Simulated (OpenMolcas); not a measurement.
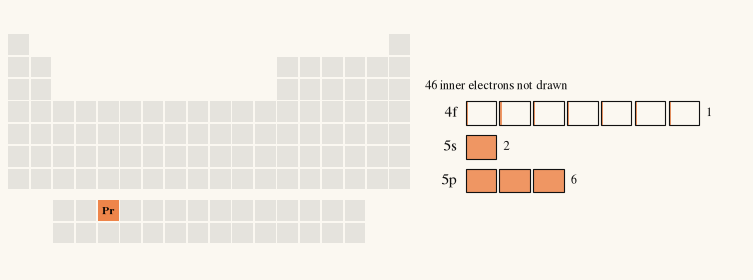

Left, the place of praseodymium in the periodic table; right, the outer shells of the leading configuration of the lowest level: a box for each of the 2l + 1 orbitals, shaded by the share of the shell that is filled, with the electron count at the right.

**Run report: Pr⁴⁺, multiconfigurational calculation**

Pr⁴⁺, among 2 point charges of −0.5 e at 2.58 Å, linear (D∞h), whose field is part of the energies. Computed at this level: state-averaged SS-CASPT2, IPEA shift 0.25, imaginary shift 0.1 hartree, closed shells 5s 5p correlated, active space 1 electron in the shell 4f, basis ANO-RCC-VDZP, DKH2 scalar Hamiltonian, spin-orbit coupling by RASSI with atomic mean-field integrals (OpenMolcas).

### The input
```
&GATEWAY
Coord
1

Pr 0.0 0.0 0.0
Basis=ANO-RCC-VDZP
Group=XYZ
NoMove
AngMom=0.0 0.0 0.0
AMFI
XField
1 Angstrom 0
0.000000 0.000000 2.580000 -0.500000
&SEWARD
&RASSCF
FileOrb=start.orb
Symmetry=2
Spin=2
nActEl=1 0 0
Inactive=15 12
Ras2=0 7
CIRoot=7 7 1
SDav=7
CIMx=300
Iter=120 100
PrWF=0.3
OrbListing=Nothing
MaxOrb=0
>>> COPY $Project.JobIph JOB001
&RASSI
NrOfJobIphs=1 7
1 2 3 4 5 6 7
IphNames
JOB001
EJob
SpinOrbit
DIPRint=1.0
SOCoupling=1000.0
Subsets=2
Property=9
'ANGMOM' 1 'ANGMOM' 2 'ANGMOM' 3 'MLTPL  1' 1 'MLTPL  1' 2 'MLTPL  1' 3
'AMFI' 1 'AMFI' 2 'AMFI' 3
SOProperty=3
'ANGMOM' 1 'ANGMOM' 2 'ANGMOM' 3
>>> COPY JOB001 $Project.JobIph
&CASPT2
Multistate=7 1 2 3 4 5 6 7
NoMult
Frozen=14 9
IPEA=0.25
Imaginary=0.1
MaxIter=60
WThr=0.0 0.3 0.05
PrWF=0.5
NoMix
```

The file start.orb holds starting orbitals from an earlier step. A driver script formed the levels outside the program, from RASSI's spin-orbit matrix and the CASPT2 energies (for multi-state variants, the effective Hamiltonian), averaged over the components of each term or state. The log and the time are those of the CASPT2 step.

Hardware: 1 CPU thread, shared host.

### Output (extracts)
```
--- CASPT2 ---
Orbital specifications:
      -----------------------

      Symmetry species                           1   2
                                                ag  au
      Frozen orbitals                           14   9
      Inactive orbitals                          1   3
      Active orbitals                            0   7
      Secondary orbitals                        21  13
      Deleted orbitals                           0   0
      Number of basis functions                 36  32
Type of calculation                        SS-CASPT2
      Fock operator                              state-specific
      IPEA shift                                 0.25
      Real shift                                 0.00
      Imaginary shift                            0.10
      The input orbitals will be transformed to quasi-canonical
Reference energy:       -9227.9249750478
      E2 (Non-variational):      -0.1638498433
      Shift correction:          -0.0001409925
      E2 (Variational):          -0.1639908357
      Total energy:           -9228.0889658835
      Residual norm:              0.0000002330
      Reference weight:           0.95545
      Contributions to the CASPT2 correlation energy
      Active & Virtual Only:         -0.0000000002
      One Inactive Excited:          -0.0205846390
      Two Inactive Excited:          -0.1432652041
Reference energy:       -9227.9249750478
      E2 (Non-variational):      -0.1638498433
      Shift correction:          -0.0001409925
      E2 (Variational):          -0.1639908357
      Total energy:           -9228.0889658835
      Residual norm:              0.0000002330
      Reference weight:           0.95545
      Contributions to the CASPT2 correlation energy
      Active & Virtual Only:         -0.0000000002
      One Inactive Excited:          -0.0205846390
      Two Inactive Excited:          -0.1432652041
::    CASPT2 Root  1     Total energy:  -9228.08896588
::    CASPT2 Root  2     Total energy:  -9228.08896588
::    CASPT2 Root  3     Total energy:  -9228.08750292
::    CASPT2 Root  4     Total energy:  -9228.08750468
::    CASPT2 Root  5     Total energy:  -9228.08667496
::    CASPT2 Root  6     Total energy:  -9228.08667499
::    CASPT2 Root  7     Total energy:  -9228.08590802
```

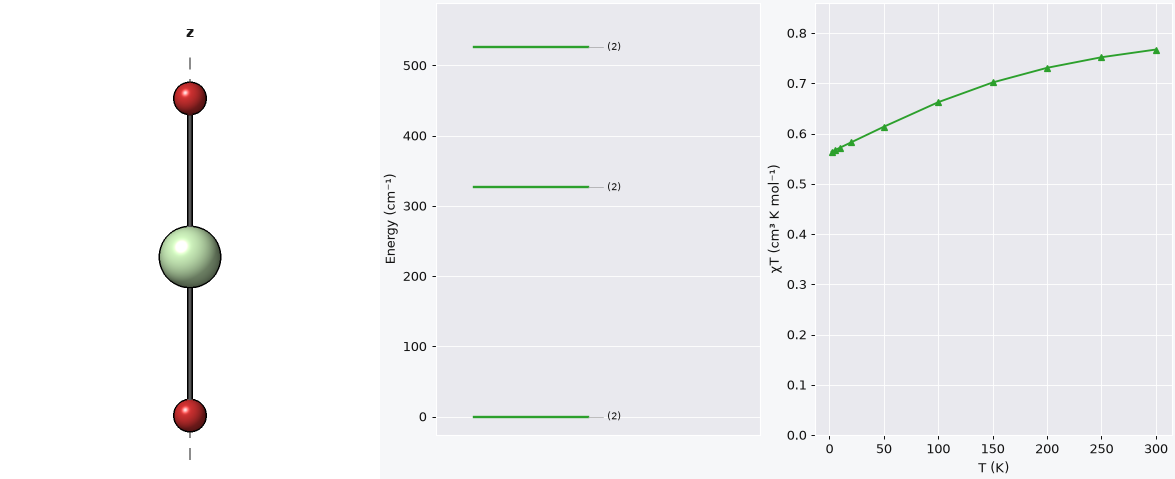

Pr⁴⁺ (4f) among 2 point charges of −0.5 e at 2.58 Å, arranged as: linear (D∞h), with its levels and susceptibility. Labels give the representation in O, Td, D4 or D3 as the site allows (double group for half-integer spin) where it could be assigned and, in brackets, the degeneracy; spin-free states, where drawn, share the zero of the spin-orbit levels. Powder susceptibility by Van Vleck's formula. The ground level is a Kramers doublet, 100 % from states of spin multiplicity 2, effective J = 2.50, with |mJ| = 5/2 the largest share (100 %). Its principal g values are 0.00, 0.00 and 4.24, easy-axis. The next level lies at 326 cm⁻¹. The lowest J multiplet spreads over 526 cm⁻¹. χT is 0.564 cm³ K mol⁻¹ at 2 K and 0.767 at 300 K, an effective moment of 2.48 μB.

### Key numbers

```
                                 quantity                value
                                  outcome            converged
      energy of the lowest spin-free term  −9228.08897 hartree
    energy of the lowest spin-orbit level  −9228.09695 hartree
                CASPT2 correlation energy      −0.1640 hartree
largest spread among components of a term             0.4 cm⁻¹
                  lowest reference weight                0.955
                                wall time                  1 s
```

### Remarks

Limits: point charges have no covalency.
